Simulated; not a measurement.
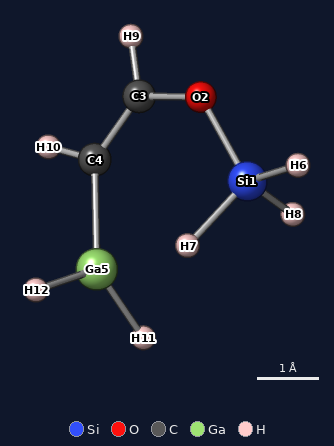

Fig. 1: The input geometry (ball-and-stick view, seen at a tilt; atoms are numbered from 1 in the order of the input). Sticks mark near contacts.

## Molecular dynamics of C2H7GaOSi (part 1 of 2)

The run: molecular dynamics of C2H7GaOSi, SMILES [SiH3]OC=[CH][GaH2]. Method and program: RKS revPBE-d3bjatm/6-31G*.

The geometry comes from this level: PBE0-D4/def2-TZVP. Figures and captions count atoms from 1; the log counts them from 0 in places.

Input:
```yaml
crystal:
  periodic: [false, false, false]
  atoms:
    - {symbol: Si, position_ang: [-1.469477, 0.037265, 0.732842]}
    - {symbol: O, position_ang: [-0.299814, -0.916302, 1.378364]}
    - {symbol: C, position_ang: [0.809443, -1.258243, 0.645720]}
    - {symbol: C, position_ang: [1.272381, -0.580067, -0.396383]}
    - {symbol: Ga, position_ang: [0.634262, 1.136899, -1.137277]}
    - {symbol: H, position_ang: [-2.366247, 0.440747, 1.833995]}
    - {symbol: H, position_ang: [-0.876503, 1.332114, 0.191814]}
    - {symbol: H, position_ang: [-2.174876, -0.617078, -0.389972]}
    - {symbol: H, position_ang: [1.268201, -2.158598, 1.044513]}
    - {symbol: H, position_ang: [2.167340, -1.008330, -0.843153]}
    - {symbol: H, position_ang: [-0.304201, 1.134587, -2.395897]}
    - {symbol: H, position_ang: [1.339490, 2.457006, -0.664568]}
basis:
  gaussian: {orbitals: "6-31G*"}
hamiltonian: {xc: {name: revPBE}, dispersion: d3bjatm}
md: {timestep: 0.5 fs, n_steps: 30, ensemble: nvt_nose_hoover, temperature: 1000, initial_velocities: maxwell_boltzmann, seed: 335}
```

Run as:
```bash
dft run in.yaml --threads 4 --pin off --events-out ev --progress --plain --max-ram 10444MiB
```

The program's output:
```
Functional definition: revPBE
  name "revPBE"
  cite "Zhang & Yang, Phys. Rev. Lett. 80, 890 (1998) doi:10.1103/PhysRevLett.80.890"
  cite "Perdew, Burke & Ernzerhof, Phys. Rev. Lett. 77, 3865 (1996) doi:10.1103/PhysRevLett.77.3865"
  parameter kappa = 1.245
  parameter beta = 0.06672455060314922
  exchange = pbe_x(kappa = kappa, mu = beta*pi^2/3)
  correlation = pbe_c(beta = beta)
1375 factors; their error is unknown
mean field evaluation 1: about -64467.2106 eV, gradient 6.3e1 eV
mean field evaluation 2: about -64428.0177 eV, gradient 1.3e2 eV
mean field evaluation 4: about -64474.2485 eV, gradient 2.0e1 eV
mean field evaluation 8: about -64475.2446 eV, gradient 3.2e-1 eV
mean field evaluation 16: about -64475.1640 eV, gradient 2.0e-3 eV
mean field -64475.16403401 eV, -2369.4185754140 hartree, gradient 2.4e-5 eV, S^2 0.000000; 0 other end points of the search recorded, 0 dependent functions left out
the calculation of the forces begins
reference -64475.16410056 eV, -2369.4185778598 hartree; 36, 36 occupied and 77, 77 virtual orbitals, 1375 factors
md step     0: t =     0.00 fs  T =  1000.0 K  F+E_penalty+E_count = -64475.85913888 eV  E_kin = 1.292600 eV  conserved = -64474.56653889 eV  (30 SCF iters)
these checks for a lower state are left out or cut short: starts, cluster_reference, orbital_swaps, neighbouring_geometries, increment
1375 factors; their error is unknown
mean field -64475.14859322 eV, -2369.4180079754 hartree, gradient 2.1e-5 eV, S^2 0.000000; 0 other end points of the search recorded, 0 dependent functions left out
the calculation of the forces begins
reference -64475.14865979 eV, -2369.4180104217 hartree; 36, 36 occupied and 77, 77 virtual orbitals, 1375 factors
md step     1: t =     0.50 fs  T =   988.6 K  F+E_penalty+E_count = -64475.84382502 eV  E_kin = 1.277834 eV  conserved = -64474.56599097 eV  (32 SCF iters, 3 dispersion substeps)
[... from here on the SCF iterations and repeated set-up lines of each step are left out, up to the last step ...]
md step     2: t =     1.00 fs  T =   945.3 K  F+E_penalty+E_count = -64475.78678874 eV  E_kin = 1.221876 eV  conserved = -64474.56491342 eV  (32 SCF iters, 3 dispersion substeps)
md step     3: t =     1.50 fs  T =   882.4 K  F+E_penalty+E_count = -64475.70425064 eV  E_kin = 1.140588 eV  conserved = -64474.56366781 eV  (32 SCF iters, 3 dispersion substeps)
md step     4: t =     2.00 fs  T =   814.1 K  F+E_penalty+E_count = -64475.61499993 eV  E_kin = 1.052304 eV  conserved = -64474.56271206 eV  (32 SCF iters, 3 dispersion substeps)
md step     5: t =     2.50 fs  T =   751.3 K  F+E_penalty+E_count = -64475.53348637 eV  E_kin = 0.971176 eV  conserved = -64474.56234552 eV  (32 SCF iters, 3 dispersion substeps)
md step     6: t =     3.00 fs  T =   698.5 K  F+E_penalty+E_count = -64475.46532327 eV  E_kin = 0.902868 eV  conserved = -64474.56251970 eV  (30 SCF iters, 3 dispersion substeps)
md step     7: t =     3.50 fs  T =   653.8 K  F+E_penalty+E_count = -64475.40790955 eV  E_kin = 0.845108 eV  conserved = -64474.56290614 eV  (32 SCF iters, 3 dispersion substeps)
md step     8: t =     4.00 fs  T =   612.9 K  F+E_penalty+E_count = -64475.35518692 eV  E_kin = 0.792180 eV  conserved = -64474.56316321 eV  (32 SCF iters, 3 dispersion substeps)
md step     9: t =     4.50 fs  T =   572.4 K  F+E_penalty+E_count = -64475.30279246 eV  E_kin = 0.739880 eV  conserved = -64474.56313237 eV  (31 SCF iters, 3 dispersion substeps)
md step    10: t =     5.00 fs  T =   532.3 K  F+E_penalty+E_count = -64475.25064590 eV  E_kin = 0.688088 eV  conserved = -64474.56285206 eV  (31 SCF iters, 3 dispersion substeps)
md step    11: t =     5.50 fs  T =   495.5 K  F+E_penalty+E_count = -64475.20257691 eV  E_kin = 0.640493 eV  conserved = -64474.56246285 eV  (32 SCF iters, 3 dispersion substeps)
md step    12: t =     6.00 fs  T =   466.2 K  F+E_penalty+E_count = -64475.16429126 eV  E_kin = 0.602652 eV  conserved = -64474.56211286 eV  (32 SCF iters, 3 dispersion substeps)
md step    13: t =     6.50 fs  T =   448.5 K  F+E_penalty+E_count = -64475.14109139 eV  E_kin = 0.579760 eV  conserved = -64474.56191108 eV  (31 SCF iters, 3 dispersion substeps)
md step    14: t =     7.00 fs  T =   444.8 K  F+E_penalty+E_count = -64475.13612465 eV  E_kin = 0.574905 eV  conserved = -64474.56191882 eV  (32 SCF iters, 3 dispersion substeps)
md step    15: t =     7.50 fs  T =   454.9 K  F+E_penalty+E_count = -64475.14935970 eV  E_kin = 0.588038 eV  conserved = -64474.56215755 eV  (32 SCF iters, 3 dispersion substeps)
md step    16: t =     8.00 fs  T =   476.3 K  F+E_penalty+E_count = -64475.17723103 eV  E_kin = 0.615614 eV  conserved = -64474.56261140 eV  (33 SCF iters, 3 dispersion substeps)
md step    17: t =     8.50 fs  T =   503.5 K  F+E_penalty+E_count = -64475.21289837 eV  E_kin = 0.650848 eV  conserved = -64474.56322741 eV  (33 SCF iters, 3 dispersion substeps)
md step    18: t =     9.00 fs  T =   529.6 K  F+E_penalty+E_count = -64475.24713595 eV  E_kin = 0.684616 eV  conserved = -64474.56390628 eV  (30 SCF iters, 3 dispersion substeps)
md step    19: t =     9.50 fs  T =   547.0 K  F+E_penalty+E_count = -64475.26994016 eV  E_kin = 0.707060 eV  conserved = -64474.56450071 eV  (32 SCF iters, 3 dispersion substeps)
md step    20: t =    10.00 fs  T =   549.2 K  F+E_penalty+E_count = -64475.27285094 eV  E_kin = 0.709895 eV  conserved = -64474.56483203 eV  (32 SCF iters, 3 dispersion substeps)
md step    21: t =    10.50 fs  T =   533.1 K  F+E_penalty+E_count = -64475.25168737 eV  E_kin = 0.689094 eV  conserved = -64474.56473662 eV  (32 SCF iters, 3 dispersion substeps)
md step    22: t =    11.00 fs  T =   500.7 K  F+E_penalty+E_count = -64475.20892447 eV  E_kin = 0.647187 eV  conserved = -64474.56415230 eV  (32 SCF iters, 3 dispersion substeps)
md step    23: t =    11.50 fs  T =   459.5 K  F+E_penalty+E_count = -64475.15445864 eV  E_kin = 0.593943 eV  conserved = -64474.56319866 eV  (31 SCF iters, 3 dispersion substeps)
md step    24: t =    12.00 fs  T =   421.1 K  F+E_penalty+E_count = -64475.10358565 eV  E_kin = 0.544332 eV  conserved = -64474.56219770 eV  (32 SCF iters, 3 dispersion substeps)
md step    25: t =    12.50 fs  T =   397.4 K  F+E_penalty+E_count = -64475.07201362 eV  E_kin = 0.513651 eV  conserved = -64474.56156525 eV  (32 SCF iters, 3 dispersion substeps)
md step    26: t =    13.00 fs  T =   395.7 K  F+E_penalty+E_count = -64475.06958305 eV  E_kin = 0.511453 eV  conserved = -64474.56159745 eV  (32 SCF iters, 3 dispersion substeps)
md step    27: t =    13.50 fs  T =   415.7 K  F+E_penalty+E_count = -64475.09585682 eV  E_kin = 0.537334 eV  conserved = -64474.56227863 eV  (33 SCF iters, 3 dispersion substeps)
md step    28: t =    14.00 fs  T =   449.6 K  F+E_penalty+E_count = -64475.14034233 eV  E_kin = 0.581146 eV  conserved = -64474.56327614 eV  (32 SCF iters, 3 dispersion substeps)
md step    29: t =    14.50 fs  T =   485.6 K  F+E_penalty+E_count = -64475.18740374 eV  E_kin = 0.627700 eV  conserved = -64474.56415008 eV  (32 SCF iters, 3 dispersion substeps)
these checks for a lower state are left out or cut short: starts, cluster_reference, orbital_swaps, neighbouring_geometries, increment
1375 factors; their error is unknown
mean field -64474.52147219 eV, -2369.3949617027 hartree, gradient 2.4e-5 eV, S^2 0.000000; 0 other end points of the search recorded, 0 dependent functions left out
the calculation of the forces begins
reference -64474.52153784 eV, -2369.3949641153 hartree; 36, 36 occupied and 77, 77 virtual orbitals, 1375 factors
1375 factors; their error is unknown
mean field evaluation 256: about -64473.5991 eV, gradient 2.0e1 eV
mean field -64474.52147219 eV, -2369.3949617027 hartree, gradient 2.5e-5 eV, S^2 0.000000; 1 other end points of the search recorded, 0 dependent functions left out
the calculation of the forces begins
reference -64474.52153784 eV, -2369.3949641153 hartree; 36, 36 occupied and 77, 77 virtual orbitals, 1375 factors
md step    30: t =    15.00 fs  T =   513.0 K  F+E_penalty+E_count = -64475.22287686 eV  E_kin = 0.663129 eV  conserved = -64474.56460216 eV  (31 SCF iters, 3 dispersion substeps)
```

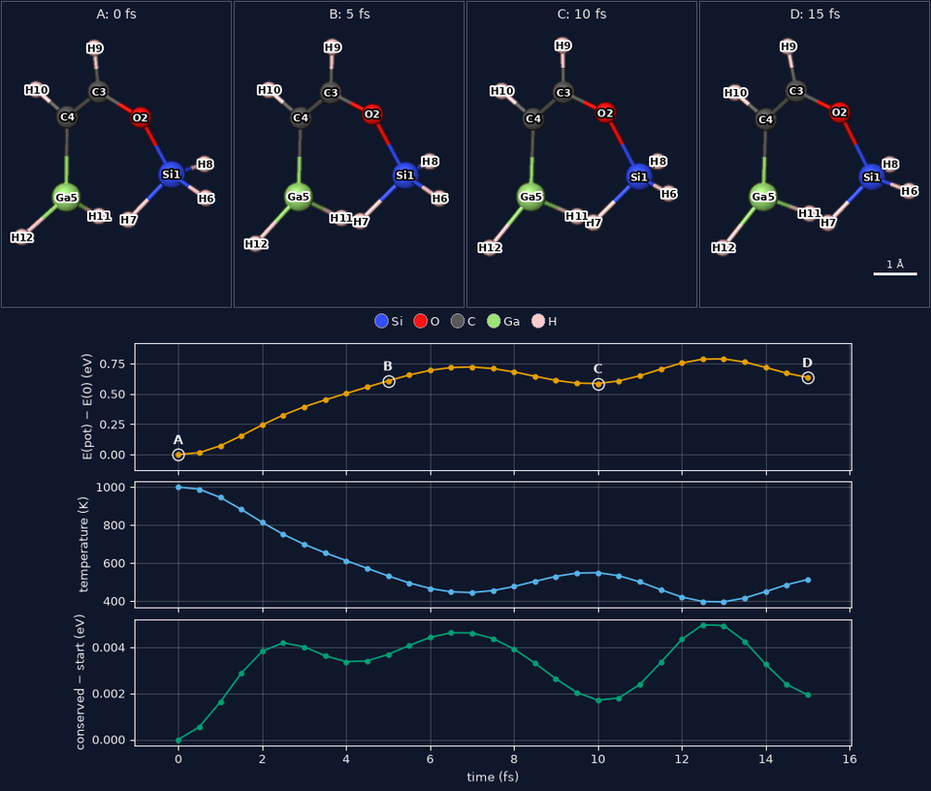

Fig. 2: Frames of the molecular dynamics (ball-and-stick, seen at a tilt) above the curves, on which the letters mark them. The trajectory kept here has 31 frames over 15 fs. The temperature starts at 1000 K, ranges from 396 to 1000 K and averages 477 K over the second half. The potential energy ends 0.636 eV above its first value. The conserved quantity stays within 0.005 eV. After an unweighted best fit of the last frame on the first, the root-mean-square displacement is 0.24 Å, and H12 has moved furthest (0.42 Å).

```
Total energy: -64475.22294251 eV, -2369.4207402615 hartree
Atom 0 at    -1.538530     0.068310     0.717803 Å, force     2.694338    -1.178378     1.673307 eV/Å
Atom 1 at    -0.276276    -1.022851     1.495428 Å, force    -0.345755     0.875502    -1.590968 eV/Å
Atom 2 at     0.828815    -1.267363     0.666751 Å, force    -0.531039     1.308469    -1.410993 eV/Å
Atom 3 at     1.239637    -0.534258    -0.431691 Å, force    -0.010200    -0.876082     1.596211 eV/Å
Atom 4 at     0.661555     1.141222    -1.153565 Å, force     0.180917     0.810483     0.440645 eV/Å
Atom 5 at    -2.423495     0.240375     1.873173 Å, force    -0.688115    -0.038574     0.108813 eV/Å
Atom 6 at    -0.920761     1.426915     0.499126 Å, force     0.075749     0.153612    -0.184573 eV/Å
Atom 7 at    -1.896429    -0.525787    -0.557474 Å, force    -0.592153    -0.294983    -0.473131 eV/Å
Atom 8 at     1.377260    -2.181631     0.849978 Å, force    -0.101390    -0.573798     0.794875 eV/Å
Atom 9 at     2.120514    -0.952918    -0.931085 Å, force     0.166495    -0.134752     0.039202 eV/Å
Atom 10 at    -0.550660     1.037002    -2.012321 Å, force    -1.321159    -0.074850    -1.195378 eV/Å
Atom 11 at     1.168604     2.626462    -1.086938 Å, force     0.472312     0.023352     0.201990 eV/Å
Dipole moment:    -0.205916    -0.100239    -0.023057 e Å
```

Trajectory as extended XYZ (Å, eV, eV/Å), 31 frames, from step=0 to step=30:
```
12
Properties=species:S:1:pos:R:3:forces:R:3 step=0 time_fs=0.0 energy=-64475.85914 temperature=1000.0
Si   -1.4695    0.0373    0.7328   -0.5651   0.4999  -0.3642
O    -0.2998   -0.9163    1.3784    0.0856  -0.5475   1.0475
C     0.8094   -1.2582    0.6457    0.0879  -0.4747   0.2968
C     1.2724   -0.5801   -0.3964    0.2517   0.5452  -0.7537
Ga    0.6343    1.1369   -1.1373    0.0855   0.0129  -0.1042
H    -2.3662    0.4407    1.8340   -0.1740   0.0801   0.2014
H    -0.8765    1.3321    0.1918   -0.0232   0.2125  -0.0388
H    -2.1749   -0.6171   -0.3900   -0.1641  -0.0885  -0.2129
H     1.2682   -2.1586    1.0445    0.1366  -0.3218   0.1854
H     2.1673   -1.0083   -0.8432    0.3197  -0.0898  -0.1809
H    -0.3042    1.1346   -2.3959   -0.1311  -0.0003  -0.1420
H     1.3395    2.4570   -0.6646    0.0907   0.1720   0.0656
12
Properties=species:S:1:pos:R:3:forces:R:3 step=1 time_fs=0.5 energy=-64475.84383 temperature=988.6
Si   -1.4729    0.0385    0.7307   -0.5161   0.4838   0.2348
O    -0.2945   -0.9223    1.3812   -0.3483  -0.2500   0.9965
C     0.8102   -1.2558    0.6468   -0.2089  -0.0578   0.0867
C     1.2693   -0.5793   -0.3964    0.1110   0.7001  -0.7017
Ga    0.6356    1.1367   -1.1374   -0.1194   0.0380  -0.3251
H    -2.3729    0.4484    1.8672    0.1035  -0.0940  -0.2450
H    -0.8741    1.3362    0.2068   -0.0270   0.2157  -0.0539
H    -2.1536   -0.6177   -0.4031   -0.2273  -0.0934  -0.2114
H     1.2458   -2.1494    1.0359    0.5249  -0.8938   0.3915
H     2.1584   -1.0042   -0.8377    0.5598  -0.2033  -0.3218
H    -0.3329    1.1311   -2.4029    0.0515  -0.0019   0.0877
H     1.3304    2.4686   -0.6802    0.0961   0.1567   0.0616
12
Properties=species:S:1:pos:R:3:forces:R:3 step=2 time_fs=1.0 energy=-64475.78679 temperature=945.3
Si   -1.4765    0.0397    0.7286   -0.4421   0.4569   0.7544
O    -0.2892   -0.9284    1.3841   -0.7648   0.0370   0.9549
C     0.8108   -1.2533    0.6479   -0.4680   0.3364  -0.1138
C     1.2662   -0.5783   -0.3965    0.0014   0.8280  -0.6550
Ga    0.6369    1.1366   -1.1375   -0.3068   0.0730  -0.5176
H    -2.3793    0.4559    1.8998    0.3296  -0.2440  -0.6372
H    -0.8718    1.3408    0.2216   -0.0342   0.2102  -0.0660
H    -2.1328   -0.6185   -0.4168   -0.2774  -0.0904  -0.1968
H     1.2246   -2.1423    1.0282    0.8821  -1.4380   0.5747
H     2.1509   -1.0005   -0.8330    0.7620  -0.2992  -0.4432
H    -0.3615    1.1275   -2.4097    0.2212  -0.0024   0.2903
H     1.3216    2.4806   -0.6956    0.0971   0.1325   0.0552
12
Properties=species:S:1:pos:R:3:forces:R:3 step=3 time_fs=1.5 energy=-64475.70425 temperature=882.4
Si   -1.4800    0.0410    0.7266   -0.3451   0.4183   1.1863
O    -0.2841   -0.9344    1.3872   -1.1580   0.3101   0.9212
C     0.8114   -1.2507    0.6489   -0.6512   0.6176  -0.2649
C     1.2631   -0.5772   -0.3968   -0.0515   0.9185  -0.6282
Ga    0.6383    1.1365   -1.1376   -0.4743   0.1182  -0.6807
H    -2.3849    0.4628    1.9309    0.5039  -0.3684  -0.9685
H    -0.8696    1.3459    0.2363   -0.0447   0.1958  -0.0753
H    -2.1126   -0.6195   -0.4310   -0.3142  -0.0787  -0.1674
H     1.2056   -2.1386    1.0218    1.1662  -1.8637   0.6989
H     2.1451   -0.9976   -0.8293    0.9002  -0.3656  -0.5319
H    -0.3895    1.1240   -2.4158    0.3744  -0.0019   0.4633
H     1.3130    2.4930   -0.7109    0.0944   0.0999   0.0473
12
Properties=species:S:1:pos:R:3:forces:R:3 step=4 time_fs=2.0 energy=-64475.61500 temperature=814.1
Si   -1.4836    0.0424    0.7246   -0.2300   0.3694   1.5306
O    -0.2791   -0.9404    1.3905   -1.5220   0.5655   0.8936
C     0.8118   -1.2481    0.6499   -0.7290   0.6993  -0.3315
C     1.2600   -0.5759   -0.3972   -0.0285   0.9635  -0.6325
Ga    0.6396    1.1363   -1.1378   -0.6212   0.1732  -0.8154
H    -2.3893    0.4688    1.9597    0.6306  -0.4687  -1.2395
H    -0.8675    1.3515    0.2508   -0.0581   0.1730  -0.0825
H    -2.0933   -0.6208   -0.4455   -0.3385  -0.0582  -0.1228
H     1.1893   -2.1394    1.0172    1.3438  -2.0832   0.7327
H     2.1415   -0.9955   -0.8269    0.9546  -0.3931  -0.5781
H    -0.4166    1.1205   -2.4208    0.5094  -0.0008   0.6068
H     1.3046    2.5055   -0.7261    0.0888   0.0600   0.0385
12
Properties=species:S:1:pos:R:3:forces:R:3 step=5 time_fs=2.5 energy=-64475.53349 temperature=751.3
Si   -1.4872    0.0437    0.7228   -0.1024   0.3124   1.7931
O    -0.2744   -0.9463    1.3938   -1.8509   0.7998   0.8695
C     0.8121   -1.2452    0.6508   -0.6927   0.5328  -0.2970
C     1.2569   -0.5745   -0.3977    0.0782   0.9595  -0.6719
Ga    0.6409    1.1362   -1.1380   -0.7484   0.2373  -0.9243
H    -2.3922    0.4737    1.9855    0.7158  -0.5471  -1.4542
H    -0.8655    1.3575    0.2651   -0.0739   0.1425  -0.0882
H    -2.0747   -0.6221   -0.4604   -0.3517  -0.0293  -0.0639
H     1.1763   -2.1452    1.0143    1.4021  -2.0446   0.6625
H     2.1402   -0.9944   -0.8259    0.9167  -0.3779  -0.5774
H    -0.4426    1.1169   -2.4244    0.6259   0.0009   0.7222
H     1.2964    2.5182   -0.7412    0.0813   0.0138   0.0296
12
Properties=species:S:1:pos:R:3:forces:R:3 step=6 time_fs=3.0 energy=-64475.46532 temperature=698.5
Si   -1.4908    0.0451    0.7212    0.0332   0.2496   1.9824
O    -0.2699   -0.9521    1.3973   -2.1401   1.0097   0.8460
C     0.8123   -1.2423    0.6517   -0.5584   0.1289  -0.1716
C     1.2538   -0.5728   -0.3983    0.2620   0.9077  -0.7420
Ga    0.6422    1.1361   -1.1382   -0.8574   0.3091  -1.0106
H    -2.3933    0.4772    2.0078    0.7660  -0.6065  -1.6185
H    -0.8637    1.3638    0.2792   -0.0913   0.1054  -0.0931
H    -2.0570   -0.6236   -0.4754   -0.3560   0.0067   0.0075
H     1.1666   -2.1559    1.0130    1.3531  -1.7541   0.4994
H     2.1411   -0.9942   -0.8263    0.7917  -0.3222  -0.5326
H    -0.4670    1.1134   -2.4262    0.7243   0.0028   0.8117
H     1.2884    2.5310   -0.7563    0.0728  -0.0371   0.0213
12
Properties=species:S:1:pos:R:3:forces:R:3 step=7 time_fs=3.5 energy=-64475.40791 temperature=653.8
Si   -1.4944    0.0465    0.7197    0.1735   0.1833   2.1086
O    -0.2658   -0.9578    1.4010   -2.3860   1.1928   0.8202
C     0.8123   -1.2394    0.6526   -0.3593  -0.4457   0.0122
C     1.2508   -0.5709   -0.3991    0.5041   0.8139  -0.8308
Ga    0.6434    1.1359   -1.1384   -0.9503   0.3870  -1.0773
H    -2.3927    0.4793    2.0263    0.7869  -0.6495  -1.7383
H    -0.8621    1.3704    0.2931   -0.1095   0.0632  -0.0979
H    -2.0401   -0.6250   -0.4903   -0.3537   0.0480   0.0886
H     1.1601   -2.1707    1.0129    1.2275  -1.2727   0.2749
H     2.1439   -0.9947   -0.8280    0.5970  -0.2342  -0.4521
H    -0.4897    1.1099   -2.4261    0.8056   0.0050   0.8779
H     1.2806    2.5436   -0.7713    0.0641  -0.0910   0.0141
12
Properties=species:S:1:pos:R:3:forces:R:3 step=8 time_fs=4.0 energy=-64475.35519 temperature=612.9
Si   -1.4980    0.0480    0.7184    0.3171   0.1148   2.1816
O    -0.2620   -0.9632    1.4047   -2.5866   1.3482   0.7891
C     0.8123   -1.2365    0.6534   -0.1332  -1.0960   0.2122
C     1.2478   -0.5689   -0.4001    0.7778   0.6867  -0.9217
Ga    0.6446    1.1358   -1.1387   -1.0292   0.4690  -1.1274
H    -2.3901    0.4799    2.0406    0.7831  -0.6785  -1.8188
H    -0.8608    1.3771    0.3067   -0.1277   0.0174  -0.1034
H    -2.0241   -0.6263   -0.5051   -0.3472   0.0926   0.1759
H     1.1566   -2.1887    1.0134    1.0610  -0.6896   0.0286
H     2.1481   -0.9958   -0.8307    0.3579  -0.1256  -0.3482
H    -0.5104    1.1063   -2.4239    0.8708   0.0073   0.9234
H     1.2729    2.5561   -0.7862    0.0562  -0.1463   0.0086
```

Run time: the run behind this (12 atoms in its input) took 54 s of wall time on 4 threads of Arm Neoverse V1. The host was shared, and the program was a development build.
